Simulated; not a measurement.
YHg

```
CELL_PARAMETERS angstrom
3.68200 0.00000 0.00000
0.00000 0.00000 -3.68200
0.00000 3.68200 0.00000
ATOMIC_POSITIONS crystal
Y 0.50000 0.50000 0.50000
Hg 0.91852 0.00000 0.95926
```

Space group Pm; changed on purpose from its base cell (atom 2 (Hg) moved by (-0.300, -0.150) A along x and y); not relaxed (largest force 0.8 eV/Å); computed without spin polarisation.

Method: DFT PBEsol, scalar-relativistic, plane waves, PAW.

Q: Predict the valence pseudo-density and electron localisation function between the atoms.

A: Y–Hg (2.94 Å): the density is about 0.25 e/Å³ at the midpoint; the ELF is about 0.25 at the midpoint: no shared electron pair shows on this line.
Y–Hg (3.12 Å): ρ is about 0.19 e/Å³ halfway; the ELF is about 0.25 at the midpoint; no shared electron pair shows on this line.

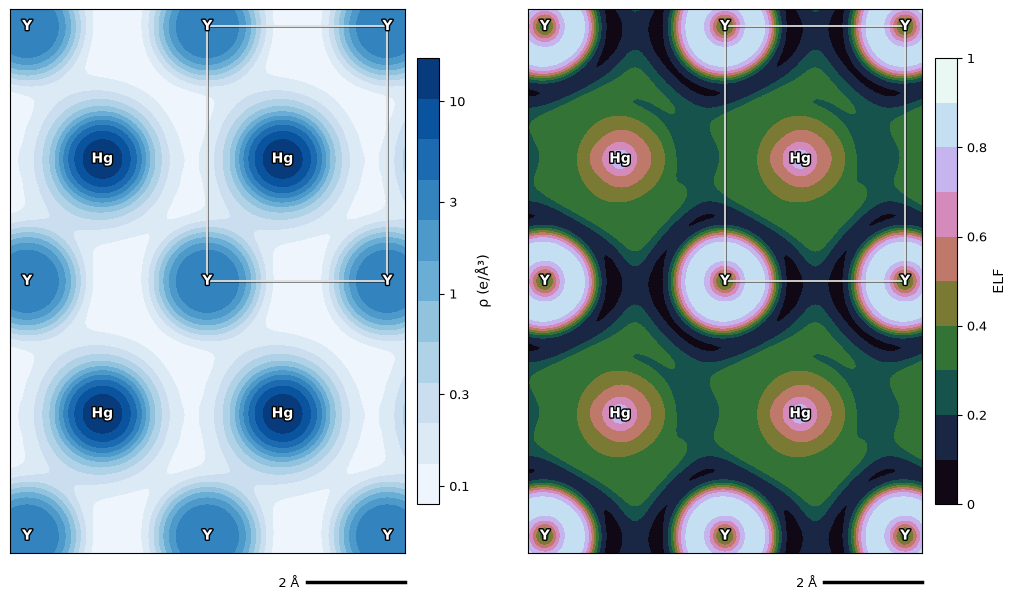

Computed valence pseudo-density and electron localisation function on the (011̄) plane of the conventional cell, in this order. 

The density is the valence pseudo-density of a PAW calculation; it isn't the true density close to the nuclei.

The PBEsol single point behind this (2 atoms in its input) took 1.8 min (wall time) on one thread of Arm Neoverse V1, with a peak memory of 0.93 GiB. Command: `dft run input.yaml --threads 1 --pin off --max-ram 2560MiB --backend cpu --events-out ev --progress --plain --runs-dir out`. The host was shared, so the time is rough. The program was a development build.
